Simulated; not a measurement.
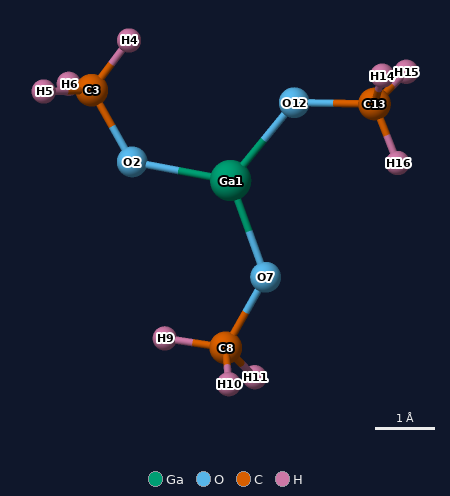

Figure 1. The structure as given in the input (ball-and-stick view, seen at a tilt; atoms are numbered from 1 in the order of the input). Sticks mark near contacts.

**Run report: C3H9GaO3, geometry relaxation**

C3H9GaO3 (Ga(OMe)3), computed with RKS PBE-D4/def2-SVP.

The geometry: GFN2-xTB start. Figures and captions count atoms from 1; the log counts them from 0 in places.

## Input
```yaml
crystal:
  periodic: [false, false, false]
  atoms:
    - {symbol: Ga, position_ang: [0.002040, -0.000490, 0.003020]}
    - {symbol: O, position_ang: [1.452520, 0.322230, -0.951660]}
    - {symbol: C, position_ang: [2.670340, -0.399510, -1.023260]}
    - {symbol: H, position_ang: [2.674530, -1.276110, -0.371680]}
    - {symbol: H, position_ang: [3.484970, 0.266350, -0.727160]}
    - {symbol: H, position_ang: [2.820310, -0.724570, -2.056250]}
    - {symbol: O, position_ang: [-1.389010, 1.084070, -0.112680]}
    - {symbol: C, position_ang: [-1.560950, 2.254590, -0.893030]}
    - {symbol: H, position_ang: [-0.687300, 2.477470, -1.508990]}
    - {symbol: H, position_ang: [-1.744890, 3.096530, -0.220540]}
    - {symbol: H, position_ang: [-2.427040, 2.110620, -1.544290]}
    - {symbol: O, position_ang: [-0.059480, -1.402600, 1.077570]}
    - {symbol: C, position_ang: [-1.109960, -1.855190, 1.914860]}
    - {symbol: H, position_ang: [-0.731500, -1.915470, 2.938670]}
    - {symbol: H, position_ang: [-1.419420, -2.848670, 1.580110]}
    - {symbol: H, position_ang: [-1.975160, -1.189260, 1.895330]}
basis:
  gaussian: {orbitals: def2-SVP}
hamiltonian: {xc: pbe, dispersion: d4}
scf: {lower_state_search: "off"}
output: {orbitals: {seedname: orbitals}}
relax: {f_tol: 0.02, max_steps: 100}
```

Run on 4 threads of Arm Neoverse V2, 23 GiB of memory available, shared host.

Launched with:
```bash
dft run in.yaml --threads 4 --pin off --events-out ev --progress --plain --max-ram 8704MiB
```

## The program's output
```
Functional definition: PBE
  name "PBE"
  cite "Perdew, Burke & Ernzerhof, Phys. Rev. Lett. 77, 3865 (1996) doi:10.1103/PhysRevLett.77.3865"
  parent pbe
  parameter kappa = 0.804
  parameter beta = 0.06672455060314922
  exchange = pbe_x(kappa = kappa, mu = beta*pi^2/3)
  correlation = pbe_c(beta = beta)
these checks for a lower state are left out or cut short: stability, starts, cluster_reference, orbital_swaps, neighbouring_geometries, increment
1780 factors; their error is unknown
mean field evaluation 1: about -61725.0800 eV, gradient 9.9e1 eV
mean field evaluation 2: about -61659.5291 eV, gradient 2.0e2 eV
mean field evaluation 4: about -61744.7839 eV, gradient 1.2e1 eV
mean field evaluation 8: about -61745.0874 eV, gradient 2.0e-1 eV
mean field evaluation 16: about -61745.0148 eV, gradient 4.1e-4 eV
mean field -61745.01479912 eV, -2269.0874415933 hartree, gradient 6.6e-6 eV, S^2 0.000000; 0 other end points of the search recorded, 0 dependent functions left out
the calculation of the forces begins
reference -61745.01484372 eV, -2269.0874432323 hartree; 41, 41 occupied and 120, 120 virtual orbitals, 1780 factors
relax step   1: F+E_penalty+E_count = -61745.32851627 eV  Δ(F+E_penalty+E_count) = +0.000e0 eV  max|allowed force component| = 9.707e-1 eV/Å  Δτ_max = 0.0000 Å  (18 SCF iters, accepted)
these checks for a lower state are left out or cut short: stability, starts, cluster_reference, orbital_swaps, neighbouring_geometries, increment
1780 factors; their error is unknown
mean field -61745.11499032 eV, -2269.0911235520 hartree, gradient 1.5e-6 eV, S^2 0.000000; 0 other end points of the search recorded, 0 dependent functions left out
the calculation of the forces begins
reference -61745.11503465 eV, -2269.0911251814 hartree; 41, 41 occupied and 120, 120 virtual orbitals, 1780 factors
relax step   2: F+E_penalty+E_count = -61745.42921645 eV  Δ(F+E_penalty+E_count) = -1.007e-1 eV  max|allowed force component| = 4.460e-1 eV/Å  Δτ_max = 0.0310 Å  (20 SCF iters, accepted)
these checks for a lower state are left out or cut short: stability, starts, cluster_reference, orbital_swaps, neighbouring_geometries, increment
1780 factors; their error is unknown
mean field evaluation 32: about -61745.1502 eV, gradient 1.2e-4 eV
mean field -61745.15022037 eV, -2269.0924182324 hartree, gradient 1.6e-6 eV, S^2 0.000000; 0 other end points of the search recorded, 0 dependent functions left out
the calculation of the forces begins
reference -61745.15026431 eV, -2269.0924198475 hartree; 41, 41 occupied and 120, 120 virtual orbitals, 1780 factors
relax step   3: F+E_penalty+E_count = -61745.46691880 eV  Δ(F+E_penalty+E_count) = -3.770e-2 eV  max|allowed force component| = 8.507e-2 eV/Å  Δτ_max = 0.0621 Å  (19 SCF iters, accepted)
these checks for a lower state are left out or cut short: stability, starts, cluster_reference, orbital_swaps, neighbouring_geometries, increment
1780 factors; their error is unknown
mean field -61745.15232803 eV, -2269.0924956875 hartree, gradient 1.9e-6 eV, S^2 0.000000; 0 other end points of the search recorded, 0 dependent functions left out
the calculation of the forces begins
reference -61745.15237201 eV, -2269.0924973039 hartree; 41, 41 occupied and 120, 120 virtual orbitals, 1780 factors
relax step   4: F+E_penalty+E_count = -61745.47099210 eV  Δ(F+E_penalty+E_count) = -4.073e-3 eV  max|allowed force component| = 1.401e-1 eV/Å  Δτ_max = 0.0449 Å  (19 SCF iters, accepted)
these checks for a lower state are left out or cut short: stability, starts, cluster_reference, orbital_swaps, neighbouring_geometries, increment
1780 factors; their error is unknown
mean field -61745.15340314 eV, -2269.0925351972 hartree, gradient 1.8e-6 eV, S^2 0.000000; 0 other end points of the search recorded, 0 dependent functions left out
the calculation of the forces begins
reference -61745.15344702 eV, -2269.0925368099 hartree; 41, 41 occupied and 120, 120 virtual orbitals, 1780 factors
relax step   5: F+E_penalty+E_count = -61745.47252025 eV  Δ(F+E_penalty+E_count) = -1.528e-3 eV  max|allowed force component| = 9.112e-3 eV/Å  Δτ_max = 0.0076 Å  (22 SCF iters, accepted)
```

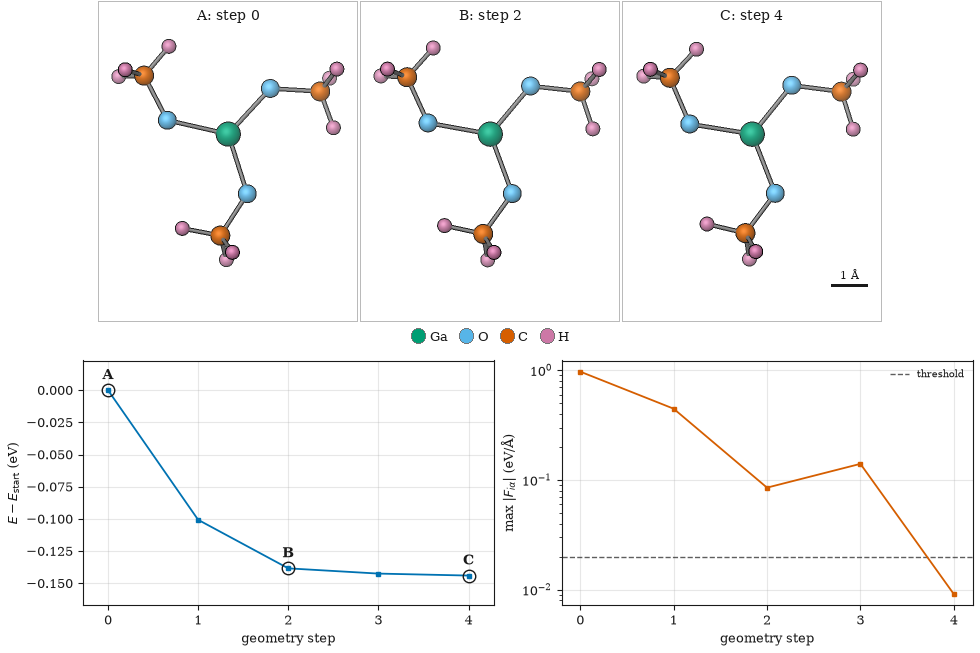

Figure 2. Frames of the relaxation (ball-and-stick view, seen on its broad side) above the curves, on which the letters mark them (the first geometry is step 0 here and step 1 in the log).

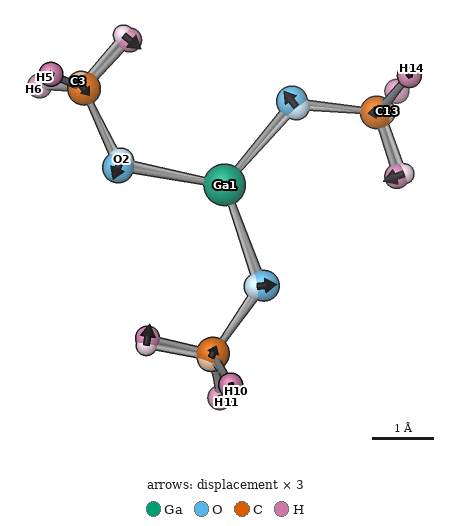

Figure 3. Start (faint) and end (solid) with the displacements as black arrows, magnified 3 times (ball-and-stick view, seen on its broad side). The two geometries are laid on each other by the best rigid fit. The largest moves after the best rigid fit, 0.13 Å, are those of H4, H9 and H16. Largest moves by element: H 0.13 Å, O 0.12 Å, C 0.08 Å. Ga stays in place. Among the contacts that change: Ga1–O12 1.768 → 1.791 Å, C13–H14 1.093 → 1.114 Å. Among the angles that change: Ga1–O12–C13 129.7° → 122.0°, H10–C8–H11 109.6° → 107.5°. Over 4 geometry steps the energy falls by 0.144 eV. Largest force component: 0.97 eV/Å at the start, 0.0091 eV/Å at the end. (Atoms are counted from 1 in the order of the input.)

```
Total energy: -61745.47256413 eV, -2269.1042641473 hartree
Atom 0 at     0.000220    -0.000562     0.000679 Å, force    -0.000495     0.000428    -0.000057 eV/Å
Atom 1 at     1.419762     0.417174    -1.008071 Å, force    -0.001619    -0.003285     0.002866 eV/Å
Atom 2 at     2.599402    -0.370514    -1.009542 Å, force     0.005551     0.004816    -0.006240 eV/Å
Atom 3 at     2.554027    -1.251450    -0.330488 Å, force    -0.004847    -0.000321     0.002713 eV/Å
Atom 4 at     3.471134     0.249859    -0.700428 Å, force     0.000817    -0.000906     0.000289 eV/Å
Atom 5 at     2.804853    -0.746565    -2.037546 Å, force     0.000636    -0.000757     0.000316 eV/Å
Atom 6 at    -1.462800     1.031444    -0.042441 Å, force     0.004196    -0.000943    -0.002032 eV/Å
Atom 7 at    -1.540680     2.190819    -0.856009 Å, force    -0.009112     0.003298     0.001962 eV/Å
Atom 8 at    -0.625803     2.378556    -1.461793 Å, force     0.003761    -0.003707     0.000850 eV/Å
Atom 9 at    -1.716901     3.089880    -0.222686 Å, force     0.000301     0.000798    -0.000542 eV/Å
Atom 10 at    -2.399822     2.104106    -1.559318 Å, force     0.000345     0.000871    -0.000485 eV/Å
Atom 11 at     0.044336    -1.447409     1.055205 Å, force    -0.002174     0.003858    -0.001082 eV/Å
Atom 12 at    -1.058842    -1.820273     1.865247 Å, force     0.003324    -0.008386     0.003471 eV/Å
Atom 13 at    -0.740503    -1.887186     2.930262 Å, force    -0.000829    -0.000059     0.000567 eV/Å
Atom 14 at    -1.432142    -2.825648     1.564376 Å, force    -0.000792     0.000192     0.000421 eV/Å
Atom 15 at    -1.916241    -1.112242     1.812573 Å, force     0.000937     0.004102    -0.003017 eV/Å
Dipole moment:    -0.000055    -0.000851    -0.001262 e Å
Checks for a lower state left out: stability, starts, cluster_reference, orbital_swaps, neighbouring_geometries, increment
```

## Trajectory as extended XYZ (Å, eV, eV/Å), 5 frames, from step=1 to step=5
```
16
Properties=species:S:1:pos:R:3:forces:R:3 step=1 energy=-61745.32852
Ga    0.0020   -0.0005    0.0030   -0.0308  -0.0044   0.0165
O     1.4525    0.3222   -0.9517    0.2711   0.3138  -0.3648
C     2.6703   -0.3995   -1.0233   -0.9707   0.3954   0.1815
H     2.6745   -1.2761   -0.3717    0.1264  -0.5724   0.3631
H     3.4850    0.2663   -0.7272    0.6000   0.2716   0.1062
H     2.8203   -0.7246   -2.0562    0.2621  -0.2294  -0.5606
O    -1.3890    1.0841   -0.1127   -0.4860   0.1089   0.1621
C    -1.5610    2.2546   -0.8930    0.2983  -0.8872   0.4997
H    -0.6873    2.4775   -1.5090    0.4885   0.2477  -0.4357
H    -1.7449    3.0965   -0.2205   -0.1628   0.5934   0.2526
H    -2.4270    2.1106   -1.5443   -0.5060   0.0998  -0.4188
O    -0.0595   -1.4026    1.0776    0.2476  -0.4231   0.1925
C    -1.1100   -1.8552    1.9149    0.6728   0.4892  -0.6677
H    -0.7315   -1.9155    2.9387    0.0701  -0.1335   0.6421
H    -1.4194   -2.8487    1.5801   -0.2743  -0.6081  -0.0422
H    -1.9752   -1.1893    1.8953   -0.6064   0.3385   0.0734
16
Properties=species:S:1:pos:R:3:forces:R:3 step=2 energy=-61745.42922
Ga    0.0017   -0.0003    0.0031   -0.0158  -0.0026   0.0073
O     1.4465    0.3476   -0.9674    0.2760   0.1621  -0.2558
C     2.6563   -0.3909   -1.0226   -0.4460   0.1517   0.1071
H     2.6575   -1.2783   -0.3615    0.0437  -0.1733   0.1073
H     3.4995    0.2625   -0.7267    0.1881   0.0712   0.0370
H     2.8322   -0.7324   -2.0609    0.0857  -0.0801  -0.1650
O    -1.4106    1.0719   -0.0941   -0.3507   0.1653   0.0497
C    -1.5599    2.2407   -0.8837    0.1691  -0.3968   0.2074
H    -0.6727    2.4642   -1.5061    0.1435   0.0793  -0.1329
H    -1.7479    3.1097   -0.2242   -0.0434   0.1880   0.0678
H    -2.4325    2.1215   -1.5545   -0.1459   0.0376  -0.1348
O    -0.0324   -1.4164    1.0739    0.0919  -0.3272   0.1985
C    -1.0969   -1.8500    1.9051    0.2760   0.2461  -0.3091
H    -0.7390   -1.9208    2.9503    0.0089  -0.0376   0.1978
H    -1.4301   -2.8562    1.5855   -0.0961  -0.1815  -0.0085
H    -1.9718   -1.1729    1.8838   -0.1851   0.0977   0.0262
16
Properties=species:S:1:pos:R:3:forces:R:3 step=3 energy=-61745.46692
Ga    0.0006   -0.0007    0.0019    0.0000  -0.0006   0.0003
O     1.4327    0.3926   -0.9945    0.0530   0.0442  -0.0588
C     2.6225   -0.3758   -1.0166    0.0566  -0.0679   0.0212
H     2.5999   -1.2647   -0.3426   -0.0103   0.0605  -0.0398
H     3.4935    0.2539   -0.7145   -0.0787  -0.0278  -0.0066
H     2.8256   -0.7429   -2.0513   -0.0413   0.0271   0.0672
O    -1.4468    1.0480   -0.0613   -0.0812   0.0298   0.0165
C    -1.5509    2.2095   -0.8655    0.0244   0.0651  -0.0623
H    -0.6444    2.4155   -1.4824   -0.0534  -0.0236   0.0449
H    -1.7344    3.1066   -0.2267    0.0249  -0.0747  -0.0226
H    -2.4188    2.1190   -1.5620    0.0644  -0.0217   0.0519
O     0.0162   -1.4390    1.0647    0.0306  -0.0727   0.0399
C    -1.0718   -1.8337    1.8815   -0.0851   0.0005   0.0366
H    -0.7441   -1.9094    2.9460   -0.0021   0.0236  -0.0792
H    -1.4386   -2.8437    1.5779    0.0357   0.0757  -0.0038
H    -1.9412   -1.1354    1.8456    0.0624  -0.0377  -0.0055
16
Properties=species:S:1:pos:R:3:forces:R:3 step=4 energy=-61745.47099
Ga    0.0003   -0.0008    0.0012    0.0011  -0.0012   0.0008
O     1.4203    0.4137   -1.0050    0.1401  -0.0257  -0.0506
C     2.6062   -0.3714   -1.0122   -0.1016   0.0333   0.0250
H     2.5581   -1.2522   -0.3321    0.0299   0.0126  -0.0240
H     3.4778    0.2512   -0.7037   -0.0353  -0.0157  -0.0035
H     2.8103   -0.7458   -2.0421   -0.0168   0.0114   0.0328
O    -1.4590    1.0330   -0.0438   -0.0779   0.1200  -0.0507
C    -1.5438    2.1959   -0.8582    0.0403  -0.0895   0.0445
H    -0.6267    2.3804   -1.4629   -0.0353   0.0211   0.0022
H    -1.7211    3.0952   -0.2238    0.0117  -0.0337  -0.0126
H    -2.4045    2.1073   -1.5609    0.0311  -0.0075   0.0232
O     0.0401   -1.4458    1.0554   -0.0627  -0.0939   0.0984
C    -1.0626   -1.8245    1.8699    0.0594   0.0567  -0.0719
H    -0.7422   -1.8913    2.9353   -0.0041   0.0104  -0.0357
H    -1.4349   -2.8313    1.5688    0.0156   0.0360  -0.0003
H    -1.9184   -1.1138    1.8142    0.0044  -0.0344   0.0225
16
Properties=species:S:1:pos:R:3:forces:R:3 step=5 energy=-61745.47252
Ga    0.0002   -0.0006    0.0007   -0.0005   0.0004  -0.0001
O     1.4198    0.4172   -1.0081   -0.0016  -0.0033   0.0029
C     2.5994   -0.3705   -1.0095    0.0056   0.0048  -0.0062
H     2.5540   -1.2514   -0.3305   -0.0048  -0.0003   0.0027
H     3.4711    0.2499   -0.7004    0.0008  -0.0009   0.0003
H     2.8049   -0.7466   -2.0375    0.0006  -0.0008   0.0003
O    -1.4628    1.0314   -0.0424    0.0042  -0.0009  -0.0020
C    -1.5407    2.1908   -0.8560   -0.0091   0.0033   0.0020
H    -0.6258    2.3786   -1.4618    0.0038  -0.0037   0.0008
H    -1.7169    3.0899   -0.2227    0.0003   0.0008  -0.0005
H    -2.3998    2.1041   -1.5593    0.0003   0.0009  -0.0005
O     0.0443   -1.4474    1.0552   -0.0022   0.0039  -0.0011
C    -1.0588   -1.8203    1.8652    0.0033  -0.0084   0.0035
H    -0.7405   -1.8872    2.9303   -0.0008  -0.0001   0.0006
H    -1.4321   -2.8256    1.5644   -0.0008   0.0002   0.0004
H    -1.9162   -1.1122    1.8126    0.0009   0.0041  -0.0030
```

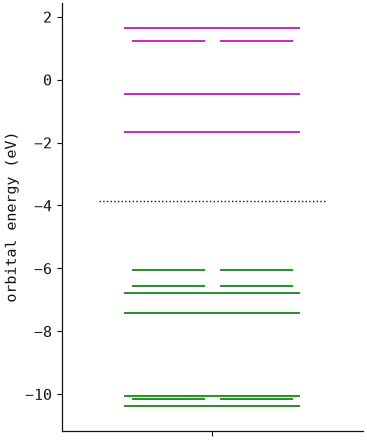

Figure 4. Orbital energies near the frontier; the dotted line parts filled from empty levels, and levels within 0.02 eV of each other stand side by side. Highest filled −6.04 eV, lowest empty −1.67 eV, 4.37 eV apart.

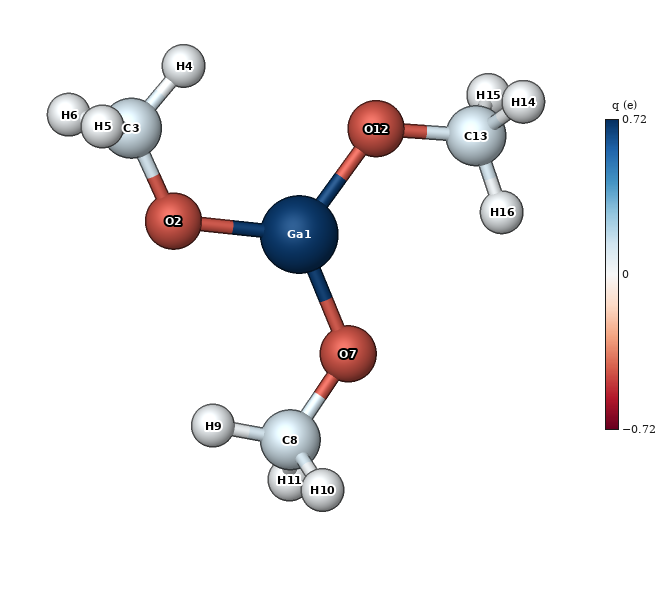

Figure 5. Mulliken charges, as the colour of each atom (ball-and-stick view, seen at a tilt; atoms are numbered from 1 in the order of the input). By element: Ga +0.69, O −0.46, C +0.13 and H +0.03 to +0.04 e.

## Key numbers

| quantity | value |
| --- | --- |
| outcome | converged |
| total energy | −61745.4726 eV |
| mean-field energy | −61745.1534 eV |
| dispersion energy | −0.3191 eV |
| HOMO | −6.04 eV |
| LUMO | −1.67 eV |
| largest force (length of the vector) at the end | 0.010 eV/Å |
| dipole moment | 0.01 D |
| wall time | 8 s (CPU time 28 s) |
| peak memory | 0.23 GiB |
